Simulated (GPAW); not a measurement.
# Near-edge structure at the O K edge of IrO2 (P4_2/mnm), part 4 of 4

How does the O K edge of IrO2 (P4_2/mnm) move when the bonds are compressed or stretched?

GPAW 26.7.0; X-ray absorption from dipole matrix elements to empty bands, plane-wave PAW PBE.

So far. Step 10 (Spectrum with XCH, O atom 3): Against the first run the r.m.s. difference is 8 %. The highest intensity below 16 eV goes from 2.8 eV (2.84) to 2.7 eV (2.85).

### 12. Spectrum with XCH, O atom 3

Shorter bonds are expected to push antibonding states and scattering resonances up, and longer ones down; the cell is scaled to test that.

Changed against the first core-hole run: volume scale from 1 to 1.06.

xas.py

```python
import numpy as np
from ase import Atoms
from ase.parallel import parprint, paropen
from gpaw import GPAW, PW, FermiDirac, Mixer, MixerDif, setup_paths
from gpaw.test import gen
setup_paths.insert(0, '.')
gen('O', name='fch1s', xcname='PBE', corehole=(1, 0, 1), write_xml=True)
from gpaw.mpi import world
world.barrier()

atoms = Atoms('Ir4O8',
    cell=[[4.59345773, 0, 3.22054906],
     [0, 4.59345773, 3.22054906],
     [-4.59345773, 0, 3.22054906]],
    scaled_positions=[[0.25, 0.5, 0.75],
     [0.75, 0.5, 0.25],
     [0, 0, 0],
     [0.5, 0, 0.5],
     [0.5577, 0.1923, 0.75],
     [0.0577, 0.1923, 0.25],
     [0, 0.6923, 0.3077],
     [0.5, 0.6923, 0.8077],
     [0.9423, 0.8077, 0.75],
     [0.4423, 0.8077, 0.25],
     [0, 0.3077, 0.6923],
     [0.5, 0.3077, 0.1923]],
    pbc=True)
atoms.calc = calc = GPAW(legacy_gpaw=True, mode=PW(500, force_complex_dtype=True), xc='PBE', setups={4: 'fch1s'},
    kpts={'size': (5, 5, 5), 'gamma': True}, occupations=FermiDirac(0.1),
    charge=-1, mixer=Mixer(0.1, 5, 50), maxiter=150,
    convergence={'density': 0.0001, 'eigenstates': 1e-6}, txt='scf.txt')
energy = atoms.get_potential_energy() + calc.get_reference_energy()
ef = calc.get_fermi_level()
out = dict(energy=energy, fermi=ef, forces=atoms.get_forces().tolist())
parprint(f'all-electron energy {energy:.4f} eV, Fermi level {ef:.4f} eV')
ev = np.array([[calc.get_eigenvalues(k, s) for k in range(len(calc.get_ibz_k_points()))] for s in range(calc.get_number_of_spins())])
out['homo'], out['lumo'], out['counts'] = ev[ev < ef].max(), ev[ev > ef].min(), sorted(set((ev < ef).sum((0, 2)).tolist()))
out['filled'] = (ev[:, 0] < ef).sum(1).tolist()

from ase.units import Ha
from gpaw.xas import dipole_matrix_elements
nb = int(calc.get_number_of_electrons() / 2) + 104
top, nb = nb, nb + 8 + nb // 12
nscf = calc.fixed_density(kpts={'size': (7, 7, 7), 'gamma': True}, nbands=nb,
    convergence={'bands': top, 'eigenstates': 5e-3}, maxiter=60, txt='nscf.txt')
cell = atoms.cell.array
ops = [cell.T @ U.T @ np.linalg.inv(cell.T) for U in nscf.wfs.kd.symmetry.op_scc]
E = np.arange(-6, 34, 0.1)
fwhm = np.interp(E, [4, 25], [0.9, 3.5])
Y, X, zero, highest = 0, 0, 1e9, 1e9
for spin in range(nscf.get_number_of_spins()):
    wfs = nscf.wfs
    mine = wfs.bd.get_slice()  # this rank's bands
    A = dipole_matrix_elements(wfs.setups[4])
    eps = np.zeros((wfs.kd.nibzkpts, nb))
    d = np.zeros((3, A.shape[1], wfs.kd.nibzkpts, nb), complex)
    for kpt in wfs.kpt_u:
        if kpt.s == spin and 4 in kpt.P_ani:
            eps[kpt.k, mine] = kpt.eps_n * Ha
            d[:, :, kpt.k, mine] = (kpt.weight * wfs.nspins / 2) ** 0.5 * np.inner(A, kpt.P_ani[4])
    world.sum(eps)
    world.sum(d)
    T = np.einsum('amkn,bmkn->abkn', d, d.conj()).real
    T = sum(np.einsum('ai,ijkn,bj->abkn', R, T, R) for R in ops) / len(ops)
    empty = eps > ef
    zero, highest = min(zero, eps[empty].min()), min(highest, eps[:, top - 1].min())
    lines = [(eps, T, empty)] if spin == 0 else lines + [(eps, T, empty)]
for eps, T, empty in lines:
    f = np.einsum('aakn->akn', T).reshape(3, -1)
    x = eps.ravel() - zero
    w = np.interp(x, E, fwhm) / 2.35482
    g = np.exp(-0.5 * ((E[:, None] - x) / w) ** 2) / (w * (2 * np.pi) ** 0.5)
    Y = Y + (f * empty.ravel()) @ g.T
    X = X + (f * ~empty.ravel()) @ g.T
out.update(E=E.round(2).tolist(), xas=Y.tolist(), xes=X.tolist(), zero=zero, valid=highest - zero, nk=len(eps), nb=nb)
for i in range(0, len(E), 10):
    parprint(f'{E[i]:7.2f}', *(f'{v:10.3e}' for v in Y[:, i]))
import json
with paropen('out.json', 'w') as f:
    json.dump(out, f)
```

Run with:

```bash
$ OMP_NUM_THREADS=1 mpirun -n 4 gpaw python xas.py
```

Numbers of over 12 decimals in the logs are rounded to 6 here.

The program printed:

```text
Input parameters:
  charge: -1
  convergence: {density: 0.0001,
                eigenstates: 1e-06}
  kpts: {gamma: True,
         size: (5, 5, 5)}
  maxiter: 150
  mixer: {backend: pulay,
          beta: 0.1,
          method: separate,
          nmaxold: 5,
          weight: 50}
  mode: {ecut: 500.0,
         force_complex_dtype: True,
         name: pw}
  occupations: {fixmagmom: False,
[...]
*p    :    -0.062351
*d    :     0.000000
--------------------------------

Diagonalizing with gridspacing h=0.050

state   all-electron     PAW
-------------------------------
2s:      -1.608483    -1.609927
2p:      -1.062351    -1.068630
*d:                   -0.061610
*f:                   -0.013338
-------------------------------
all-electron energy -1953813.0606 eV, Fermi level 8.0932 eV
[...]
32.00  5.578e-05  5.578e-05  7.274e-05
  33.00  6.686e-05  6.686e-05  6.572e-05
[key lines of the parts left out:]
Converged after 16 iterations.
Dipole moment: (-0.153535, -0.158517, 0.006453) |e|*Ang
Free energy:   -101.743710
Fermi level: 8.09322
```

The job ended after 6.7 min (4 MPI ranks of Arm Neoverse V1, shared host; peak memory 0.75 GiB; 27 min of CPU time).

```
E (eV)  first run  this run
  -2.0       0.00      0.00
  -1.0       0.00      0.00
   0.0       0.19      0.22
   1.0       0.82      1.22
   2.0       2.02      2.28
   3.0       2.73      2.34
   4.0       0.90      0.54
   5.0       0.25      0.18
   6.0       0.26      0.33
   7.0       0.63      0.80
   8.0       1.39      1.59
   9.0       1.82      1.81
  10.0       1.53      1.40
  11.0       1.25      1.05
  12.0       1.15      1.17
  13.0       1.22      1.24
  14.0       1.02      0.97
  15.0       0.72      0.69
  16.0       0.54      0.53
  17.0       0.46      0.45
  18.0       0.42      0.42
  19.0       0.43      0.46
  20.0       0.52      0.57
  21.0       0.63      0.68
  22.0       0.69      0.70
  23.0       0.67      0.67
  24.0       0.66      0.68
  25.0       0.69      0.73
  26.0       0.72      0.75
  27.0       0.72      0.75
  28.0       0.71      0.76
  29.0       0.73      0.80
  30.0       0.78      0.87
  31.0       0.86      0.96
  32.0       0.95      1.04
```

The scaled spectrum changes by 15 % r.m.s. A shift of -0.2 eV leaves 5 %. The highest intensity below 16 eV goes from 2.8 eV (2.84) to 2.6 eV (2.86).

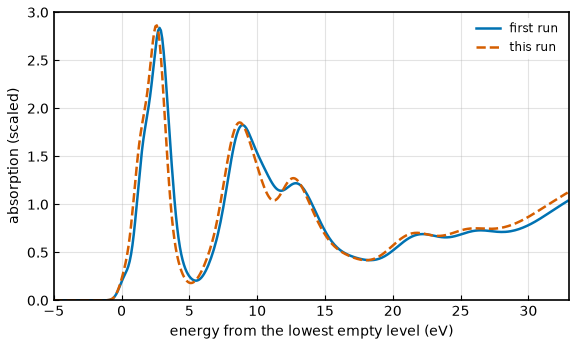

The effect of the change (volume scale from 1 to 1.06).

The photon energy of the zero moves by -0.25 eV.

### 13. The volumes side by side

```
volume  nearest distance (Å)  shift of the zero (eV)  maximum 1 (eV above own zero)  maximum 2 (eV above own zero)
  0.94                 1.920                   +0.26                            3.1                            9.1
  0.97                 1.941                   +0.13                            2.9                            9.0
     1                 1.960                   +0.00                            2.8                            8.9
  1.03                 1.980                   -0.13                            2.7                            8.8
  1.06                 1.999                   -0.25                            2.6                            8.7
```

The curves, each shifted by its zero's change so that they share one photon-energy axis, counted from the zero at V × 1:

```csv
E (eV),V × 0.94,V × 0.97,V × 1,V × 1.03,V × 1.06
-2.0,0.00,0.00,0.00,0.00,0.00
-1.0,0.00,0.00,0.00,0.01,0.01
0.0,0.10,0.14,0.19,0.26,0.36
1.0,0.29,0.48,0.82,1.22,1.56
2.0,1.46,1.78,2.02,2.30,2.62
3.0,2.55,2.81,2.73,2.31,1.77
4.0,1.97,1.41,0.90,0.56,0.38
5.0,0.51,0.34,0.25,0.20,0.19
6.0,0.24,0.23,0.26,0.33,0.42
7.0,0.39,0.50,0.63,0.79,0.98
8.0,0.97,1.17,1.39,1.59,1.74
9.0,1.67,1.77,1.82,1.81,1.73
10.0,1.60,1.59,1.53,1.43,1.29
11.0,1.46,1.38,1.25,1.12,1.04
12.0,1.31,1.20,1.15,1.17,1.23
13.0,1.19,1.20,1.22,1.22,1.19
14.0,1.11,1.07,1.02,0.95,0.89
15.0,0.87,0.79,0.72,0.67,0.63
16.0,0.60,0.56,0.54,0.52,0.50
17.0,0.48,0.47,0.46,0.45,0.44
18.0,0.43,0.43,0.42,0.42,0.42
19.0,0.42,0.42,0.43,0.45,0.48
20.0,0.45,0.48,0.52,0.56,0.60
21.0,0.55,0.59,0.63,0.67,0.69
22.0,0.64,0.67,0.69,0.70,0.70
23.0,0.67,0.68,0.67,0.67,0.67
24.0,0.65,0.65,0.66,0.67,0.69
25.0,0.64,0.66,0.69,0.71,0.74
26.0,0.68,0.70,0.72,0.74,0.75
27.0,0.71,0.72,0.72,0.73,0.75
28.0,0.70,0.70,0.71,0.73,0.76
29.0,0.68,0.70,0.73,0.77,0.81
30.0,0.69,0.73,0.78,0.84,0.89
31.0,0.74,0.80,0.86,0.92,0.98
32.0,0.82,0.89,0.95,1.01,1.07
```

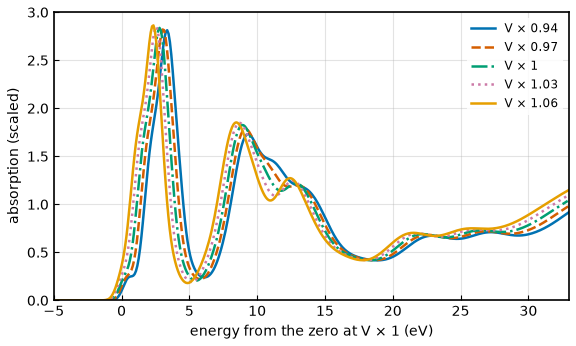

The edge at each volume, on one photon-energy scale.

### 14. What came out

* absorber and edge: O K, atom 3 of the ground-state input (counted from 1)
* surroundings: 1 Ir at 1.96 Å and 2 Ir at 2.00 Å (distorted trigonal planar, site symmetry m2m)
* highest intensity below 16 eV: 2.8 eV above the zero, height 2.84
* photon energy of the zero, with the added terms: 529.8 eV (raw 538.7 eV; uncertain by a few eV)

What this shows: From V × 0.94 to V × 1.06 the nearest distance grows by 0.078 Å and the zero moves by -0.51 eV. Above their own zero, the maxima move from 3.1 to 2.6 eV and from 9.1 to 8.7 eV. The O K edge of atom 3, with 1 Ir at 1.96 Å and 2 Ir at 2.00 Å (distorted trigonal planar, site symmetry m2m), has its highest intensity of the first 16 eV at 2.8 eV above the zero, near 533 eV in photon energy (uncertain by a few eV), 2.8 times the mean level of the first 20 eV (Gaussian full width 0.9 eV up to 4 eV, rising linearly to 3.5 eV at 25 eV). At the O K edge of atom 3 polarisation matters most near 2.7 eV, where the curves differ by 2.5 on this scale. The unit cell's mesh shows no gap over 0.35 eV. That is right for a metallic compound; for a small-gap or correlated insulator it would be the fault of the functional or of the assumed magnetic order, and the hole would be screened too well. The holes are only 5.5 Å apart, so the shape is probably not converged with cell size; no larger cell was run here. The structure is a published determination, not relaxed.

[Banner, clock and machine lines of the logs are left out without a mark of their own.]

[Logs are printed without paths, hosts, clocks, repeated set-up lines and the standing remarks that a program may print on its own settings, such as how far it seeks lower states.]

[Hosts, paths, dates, database ids (printed as entryN), source tags and the programs' standing remarks are cut or masked in the printed files.]

[Lists of maxima count a maximum above −3 eV only where it reaches 4 % of the highest in the window and stands out from its surroundings by 2 % of it (1.5 % where it reaches 55 %); shoulders and weaker maxima are passed over, and of the rest the first, up to two pre-edge ones and the few strongest are named.]
